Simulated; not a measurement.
# V_F (site 2) (0) in a 24-atom cell of SrMgF4 (Cmc2_1), part 2 of 2

Aim: the structure, spin and electronic states of V_F (site 2) in SrMgF4 (Cmc2_1) with charge 0. The model is a cell of 24 host atoms with 1 F taken out.

Plane-wave PAW DFT, PBEsol; relaxation and single points of a defect supercell.

So far: Set-up; Geometry, PBEsol.

## Step 2: Geometry, PBEsol (continued)

Level of this step: plane-wave PAW DFT, PBEsol; relaxation of all atoms of a defect supercell.

Relaxation path:

```tsv
step	energy less that of the first step (eV)	largest force component (eV/Å)
1	0.0000	1.5611
2	-0.4383	1.0762
3	-0.7281	0.4551
4	-0.7773	0.1074
5	-0.7823	0.0281
6	-0.7837	0.0115
7	-0.7841	0.0044
8	-0.7842	0.0035
```

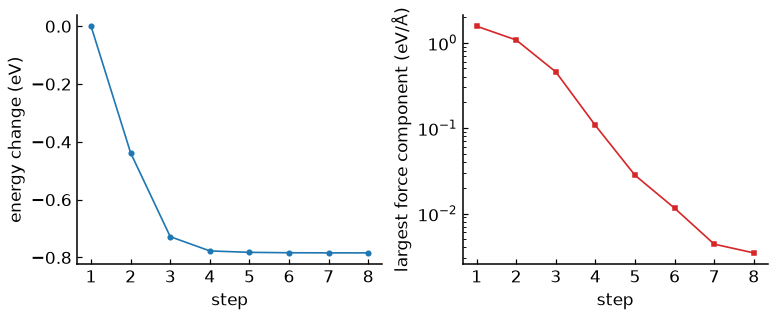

Energy and largest force along the relaxation.

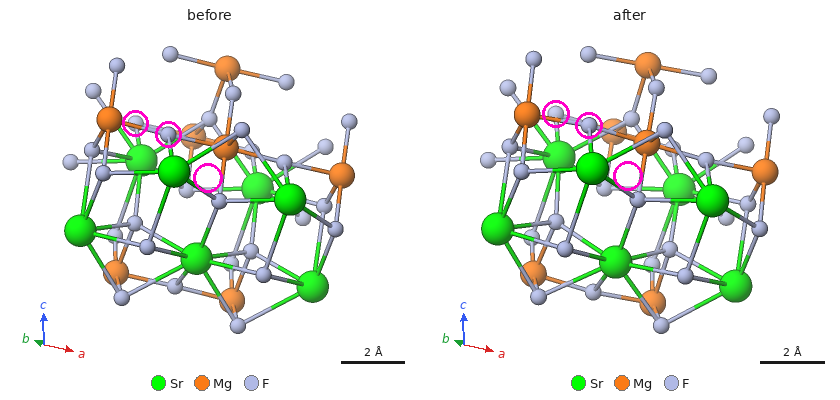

Before and after: the atoms that start within 5 Å of the centre. F11, which moves most, is ringed if it is among them. A ring with no atom in it marks the empty centre.

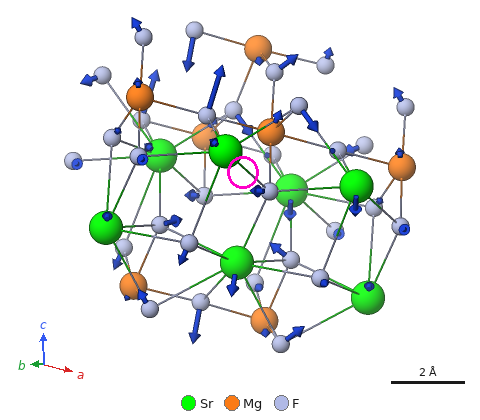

Displacements in the relaxation from the typed sites near the centre, exaggerated, the mean shift taken out; the longest in the cell stands for 0.21 Å. A ring marks the centre wherever it is empty.

The atoms that moved most (Å, from the sites as typed, ahead of the random displacement, the mean shift of all atoms taken out):

```tsv
atom	dx	dy	dz	length
F11	-0.005	0.204	0.063	0.213
F10	0.001	-0.165	0.018	0.166
F6	0.069	-0.085	0.082	0.137
Sr13	0.045	-0.082	-0.085	0.127
Sr1	-0.007	-0.106	0.043	0.115
F8	0.091	0.045	-0.046	0.112
F19	0.051	0.077	0.060	0.110
F20	-0.089	0.038	-0.002	0.097
```

Final coordinates:

```xyz
23
Lattice="7.8591 0.0000 0.0000 0.0000 0.0000 -5.6054 -1.9648 7.2410 0.0000" Properties=species:S:1:pos:R:3 pbc="T T T"
Sr    1.9627    2.1967   -5.3554
Sr   -0.0211    4.9359   -2.6363
Mg   -0.0014    1.1800   -2.2868
Mg    1.9718    6.0732   -5.0547
F    -0.0077    2.2490   -3.9018
F     2.0384    6.6347   -3.1052
F    -0.0495    0.5517   -0.3818
F     0.0959    2.9618   -1.2515
F     1.9247    4.2955   -4.0752
F     1.9706    1.0673   -2.1261
F     0.0000    6.1909   -4.8842
Sr    5.9084    2.3423   -5.4392
Sr    3.9797    4.8338   -2.6803
Mg    3.9373    1.1690   -2.2580
Mg    5.8890    6.0577   -5.1085
F     3.9428    2.3069   -3.8512
F     5.9163    4.9217   -1.0972
F     5.8233    6.6718   -3.1721
F     3.9855    0.5766   -0.3249
F     3.8453    2.9548   -1.2081
F     5.9426    4.2981   -4.0660
F     5.8941    1.2850   -2.1231
F     3.9284    5.9852   -4.9662
```

The largest force component ends at 0.0035 eV/Å, within the tolerance of 0.01 eV/Å. The energy fell by 0.78 eV, counted from the randomly displaced start.

The atoms nearest to the centre after the run:

```tsv
atom	distance (Å)
Mg4	2.003
Sr2	2.526
Sr13	2.577
F6	2.669
F9	2.676
F8	2.701
F20	2.712
F23	2.822
```

## Step 3: Single point on the relaxed structure

Defect states can disperse in a cell of this size, so the energy is taken again at a 2×2×2 shifted mesh, on the relaxed structure. This run also reports how far each state near the gap is spread, and the spin density at the nuclei.

The sampling is now a 2×2×2 shifted mesh.

Input file q0_M1.point/input.yaml:

```yaml
crystal:
  checkpoint: "../q0_M1.relax_smeared.run"
  host: checkpoint
basis:
  ecutwfc: 420
  xc_grid: 2
hamiltonian:
  xc: pbesol
kpoints:
  mp_grid: { grid: [2, 2, 2], shift: [0.5, 0.5, 0.5] }
magnetization:
  spin_polarized: true
  initial_magnetization: 1
  spin_locking: { lock_magnetization: hard }
scf:
  occupations: { method: fermi_dirac, width: 0.01 }
  max_iter: 80
output:
  forces: true
  eigenvalues: true
  charged_corrections:
    epsilon: [2.24, 2.16, 2.21]
    static_epsilon: [7.57, 17.43, 8.17]
    defect_position: [0.419308, 0.191832, 0.677233]
  eigenstates: { localisation: true }
  populations: true
  efg: {}
  band_densities: [{ bands: [v1, v1] }, { bands: [c1, c1] }]
  write_density: true
  write_potential: true
  volumetric_format: npy
  elf: true
checkpoint:
  read: "../q0_M1.relax_smeared.run"
  write: "../q0_M1.point.run"
  compress: false
  write_wavefunctions: false
  write_every: 100000
```

Run with:

```sh
$ dft run input.yaml --threads 4 --pin off --max-ram 7536MiB --backend cpu --events-out ev --progress --plain --runs-dir out
```

Numbers of over 12 decimals in the logs are rounded to 6 here.

What it wrote:

```text
[...]
crystal.checkpoint: the structure is that of <dir>, a `relax` run, at its step 8: its result, under pbesol at a charge of 0 e; 23 atoms read, 0 with a starting moment; crystal.structure_sha256 for this input is
Sr: output.efg is read without spin–orbit coupling, which moves field gradients at and beside such atoms by some per cent and up to a factor of two; PAW files take it under magnetization.noncollinear and magnetization.spin_orbit
[...]
Crystal: 23 atoms, lattice volume = 318.992 Å³
Basis set: ecut = 420 eV, 6245 PW (Γ), exchange–correlation on 108×80×108 points (8 copies of the dense FFT grid, shifted against one another)
Bands: 116, of which v1, the nominal top of the filled ones, is band 93 counted from 1 (92 counted from 0)
Symmetry: 1 space group operations
[...]
k-points: 4 of 8 (time reversal used)
[...]
Stability of the state it starts from, as read at its close in the collinear treatment: not read negative (Ritz values of 1 − χ₀K, real part plus size of imaginary part, from 1.1 to 1.7, by its mixing steps under no symmetry); [...]
Starting moments: Σ|m| = 1 μB on 23 of 23 sites; this step starts from the density that it was given
[...]
iter 1 solved again at ethr=2.42e-5 eV; its pass at ethr=3.10e-3 eV (dr2=4.48e-2 eV) is discarded
[...]
SCF iter   9: F=-33664.426019 eV  HF=-33664.426019 eV  |F-HF|=5.68e-9  |Δ(HF+E_count)|=   1.14e-8  Δρ=1.19e-6 (↑1.19e-6 ↓1.18e-6)  dr2=1.09e-8  dr2_m=6.46e-11  M=1.000 μB ∫|m|=1.008 μB  ethr=2.15e-11  ⟨swp⟩=8.5  Hψ=5936  notcnv=0
SCF 1 converged in 9 iterations: F = -33664.426019 eV  dr2 = 1.09e-8
[...]
SCF converged after 9 iterations
[...]
Magnetization: 1.0000 μB (93.0000 up, 92.0000 down)
Absolute magnetization: 1.0075 μB (∫|ρ↑−ρ↓|, with the PAW one-centre terms)
[...]
Per-site moments (μB) at R_I (Å): [(0.00802515, 1.010258), (0.021718, 0.995854), (0.000398161, 0.798908), [... 20 left out ...]
Free energy (F): -33664.426019 eV
[...]
Internal energy: -33664.426019 eV  (E = F + TS)
E sigma→0 (E₀):  -33664.426019 eV
Fermi energy:    9.114873 (↑ 9.589469, ↓ 6.149012) eV
[...]
--- Forces (eV/Å), atoms counted from 1 ---
  atom   1  Sr     0.01895472     0.01330191    -0.03046258
  atom   2  Sr     0.18932630     0.09453607     0.09262227
  [... 1 atom left out ...]
  atom   4  Mg    -0.00360340    -0.19933322    -0.27525438
  [... 1 atom left out ...]
  atom   6  F      0.00678323     0.18903734    -0.11260505
  [... 1 atom left out ...]
  atom   8  F     -0.09068213    -0.21671483     0.03127169
  atom   9  F      0.00393014    -0.05854965     0.08891841
  [... 1 atom left out ...]
  atom  11  F     -0.11732240    -0.01719311     0.06653874
  [... 1 atom left out ...]
  atom  13  Sr    -0.21588005     0.12073367     0.08119397
  [... 5 atoms left out ...]
  atom  19  F      0.01139194     0.06000687     0.03610711
  atom  20  F      0.08797770    -0.20167458     0.02093759
  [... 2 atoms left out ...]
  atom  23  F      0.11781512    -0.04475084     0.06559369
  max |Σ_I F_I| component: 1.21e-5 eV/Å
--- PAW observables at the nuclei: V_zz in 10²¹ V/m², potentials from the cell's mean, atoms counted from 1 ---
  [... 2 lines on atoms farther from the defect left out ...]
  atom   2  Sr V_zz =    +7.029673   η = 0.4822   by run symmetry: allowed
            electrostatic potential = -5507.318893 V   contact ρ = 400380.321861 e/Å³   contact ρ_s (e/Å³): all electrons +2.895391, valence +2.880953
  [... 2 lines on atoms farther from the defect left out ...]
  atom   4  Mg V_zz =    +1.212903   η = 0.1228   by run symmetry: allowed
[...]
atom   6  F  V_zz =    +2.337170   η = 0.5518   by run symmetry: allowed
[...]
atom   8  F  V_zz =    +0.883750   η = 0.0831   by run symmetry: allowed
[...]
atom   9  F  V_zz =    +1.171195   η = 0.3484   by run symmetry: allowed
[...]
atom  11  F  V_zz =    +3.919646   η = 0.3627   by run symmetry: allowed
[...]
atom  13  Sr V_zz =    +6.702140   η = 0.4856   by run symmetry: allowed
[...]
atom  19  F  V_zz =    +2.829054   η = 0.1489   by run symmetry: allowed
[...]
atom  20  F  V_zz =    +0.874034   η = 0.4953   by run symmetry: allowed
[...]
atom  23  F  V_zz =    +4.125150   η = 0.4892   by run symmetry: allowed
[...]
--- Band table (eV; the first three rows and the last of 8) ---
[...]
[... further k-points left out ...]
--- Löwdin populations: 23 sites ---
  site symbol       q [e]    m [muB]
     0     Sr      8.3017     0.0658
     1     Sr      8.3721     0.1488
  [... 1 atom left out ...]
     3     Mg      8.5633     0.2424
  [... 1 atom left out ...]
     5      F      7.7756     0.0135
  [... 1 atom left out ...]
     7      F      7.7717     0.0066
     8      F      7.7772     0.0174
  [... 1 atom left out ...]
    10      F      7.7793     0.0137
  [... 1 atom left out ...]
    12     Sr      8.3491     0.1239
  [... 5 atoms left out ...]
    18      F      7.7747     0.0129
    19      F      7.7724     0.0063
  [... 2 atoms left out ...]
    22      F      7.7821     0.0134
  spilling = 0.007829 (of n_electrons = 185.000000)
--- Band densities, each state counted as filled ---
  window                                       electrons  max residual (eV)  cut levels
  bands: [v1, v1]                    1.000000 + 1.000000             8.9e-5           0
  bands: [c1, c1]                    1.000000 + 1.000000             2.0e-4           0
```

Run time: 11 s. Hardware: 4 threads of Intel Xeon 6975P-C (Granite Rapids), shared host; peak memory 1.1 GiB; 39 s of CPU time.

In the SCF lines HF is the Harris–Foulkes energy and dr2 the Hartree energy of the density residual, in eV; the loop may stop once dr2 is under the threshold and the program's other checks hold. Hψ counts applications of the Hamiltonian.

Under PBEsol at a 2×2×2 shifted mesh the largest force component on this structure is 0.28 eV/Å, so it isn't at rest in these settings.

States next to the filling edge at the first k-point, on the run's own zero (eigenstates.tsv). The participation number counts the atoms that a state is spread over, of 23; bands count from 0.

```tsv
spin	band	energy (eV)	occupation	participation	largest share on	share
down	86	2.382	1.00	11.6	F17	0.13
down	87	2.407	1.00	12.7	F17	0.15
down	88	2.500	1.00	10.4	F16	0.22
down	89	2.517	1.00	10.1	F22	0.20
down	90	2.591	1.00	6.1	F5	0.34
down	91	2.615	1.00	10.7	F23	0.15
down	92	9.821	0.00	11.5	Mg4	0.19
down	93	10.882	0.00	19.2	Sr1	0.09
down	94	11.336	0.00	16.6	Sr2	0.13
down	95	11.836	0.00	11.8	Sr13	0.20
down	96	12.021	0.00	11.8	Sr12	0.19
up	87	2.396	1.00	12.5	F17	0.16
up	88	2.487	1.00	10.0	F16	0.23
up	89	2.506	1.00	10.4	F22	0.20
up	90	2.585	1.00	6.0	F5	0.35
up	91	2.604	1.00	10.8	F10	0.16
up	92	8.565	1.00	7.7	Mg4	0.28
up	93	10.627	0.00	19.2	Sr1	0.09
up	94	11.097	0.00	15.7	Sr2	0.15
up	95	11.616	0.00	10.9	Sr13	0.21
up	96	11.857	0.00	10.7	Sr12	0.23
up	97	12.102	0.00	14.6	Sr2	0.13
```

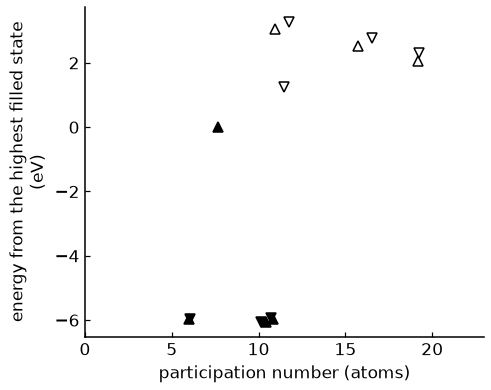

States next to the filling edge at the first k-point: energy against spread. Filled marks are occupied, open marks empty; triangles up and down are the spins.

Under PBEsol at the first k-point of a 2×2×2 shifted mesh, the highest filled state is spin up, spread over 8 of 23 atoms, and the lowest empty one, 1.26 eV above it, is spin down, spread over 11 of 23 atoms.

Valence electrons by atom (Löwdin), nearest atoms first, with the excess over far atoms of the same element, which can also hold differences between inequivalent host sites (the log counts sites from 0):

```tsv
atom	distance from the centre (Å)	electrons	excess
Mg4	2.00	8.563	0.201
Sr2	2.53	8.372	0.123
Sr13	2.58	8.349	0.100
F6	2.67	7.776	0.002
F9	2.68	7.777	0.003
F8	2.70	7.772	-0.002
F20	2.71	7.772	-0.001
F23	2.82	7.782	0.008
```

The atoms' spheres hold 0.16 of the 1 μB, none over 0.03 μB.

Contact couplings A = (2/3) μ0 ge μB gN μN ρs / (2S h), for each element's most abundant magnetic isotope:

```tsv
atom	isotope	distance from the centre (Å)	contact spin density (e/Å³)	A (MHz)
F9	19F	2.68	0.534	333.1
F11	19F	2.96	0.518	323.2
F23	19F	2.82	0.483	301.2
F6	19F	2.67	0.466	290.5
F19	19F	3.01	0.461	287.5
F8	19F	2.70	0.268	167.2
F20	19F	2.71	0.245	152.6
F21	19F	4.72	0.151	94.5
Sr2	87Sr	2.53	2.90	-83.4
Mg4	25Mg	2.00	1.69	-68.6
```

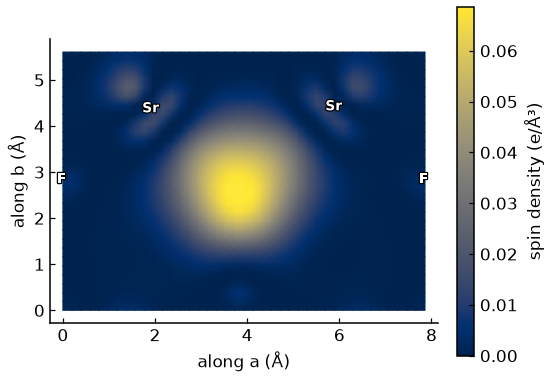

Spin density in the ab plane at fractional z = 0.677, through the centre, with atoms of Sr and F within 0.45 Å of it.

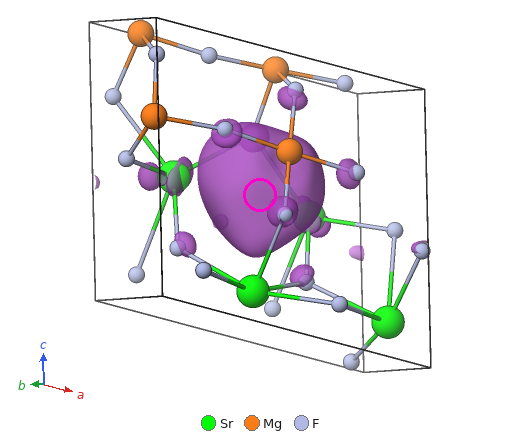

Surface of spin density = 0.012 e/Å³, which holds about 70 % of the integral of its size. A ring marks the centre wherever it is empty.

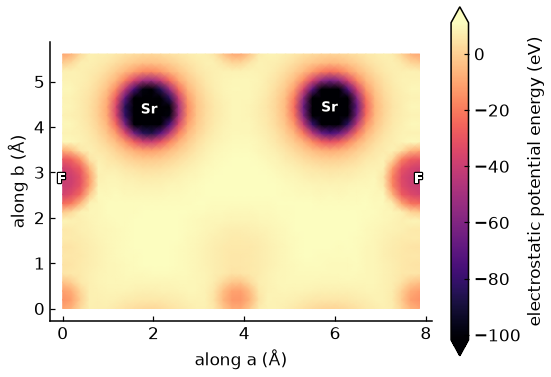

Electrostatic potential energy in the ab plane at fractional z = 0.677, through the centre, with atoms of Sr and F within 0.45 Å of it. With pseudopotentials it is smooth inside the atoms' cores, unlike the true potential.

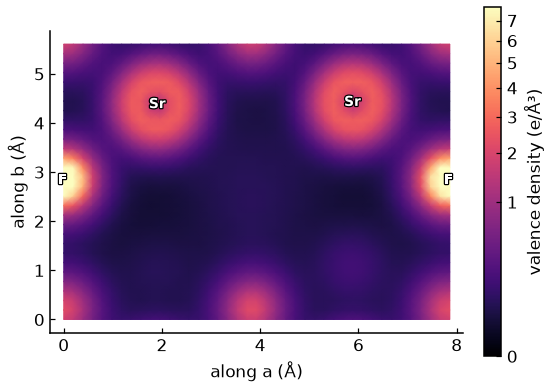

Valence density in the ab plane at fractional z = 0.677, through the centre, with atoms of Sr and F within 0.45 Å of it. It is the smooth field of the valence electrons, not physical close to the nuclei. The colour scale is stretched toward low values.

## Step 4: Results

| Item | Value |
| --- | --- |
| charge | 0 |
| total moment | 1.00 μB, locked in the input |
| energy gained in the first finished relaxation of this state as set up | 0.78 eV, from the randomly displaced start |
| largest displacement from the ideal sites | 0.21 Å |
| atoms nearest to the centre | Mg 2.00, Sr 2.53, Sr 2.58, F 2.67, F 2.68, F 2.70, F 2.71 Å |
| highest filled state at the first k-point | spin up, spread over 8 of 23 atoms |
| lowest empty state at the first k-point | 1.26 eV above it, spin down, spread over 11 of 23 atoms |

In words: At charge 0 the cell relaxes by 0.78 eV from its start (a figure that depends in part on that start) in its first finished relaxation; after the last one (PBEsol) atoms stand up to 0.21 Å from the ideal sites; at the first k-point the highest filled state is spread over 8 of 23 atoms and the lowest empty one lies 1.26 eV above it. place-levels (PBEsol) holds charge 0 at 1 μB. The energy fell by 0.784 eV from the randomly displaced start; against the sites as typed, F11 ends farthest off, by 0.21 Å, once the mean shift is taken out. What this leaves open: the images are only 5.6 Å apart; PBEsol makes the gap too small and tends to spread out bound carriers; force components of up to 0.28 eV/Å remain in a run at the final settings.

[Logs are printed without paths, hosts, clocks, repeated set-up lines and the standing remarks that a program may print on its own settings, such as how far it seeks lower states.]

[Hosts, paths, dates, database ids (printed as entryN), source tags and the programs' standing remarks are cut or masked in the printed files.]

[A defect's name tells the site on which it was built; relaxed atoms can leave that site.]

[For some hosts the program warned that the k-mesh of the response run may be too coarse for force constants and the static dielectric constant; such warnings are not shown here.]
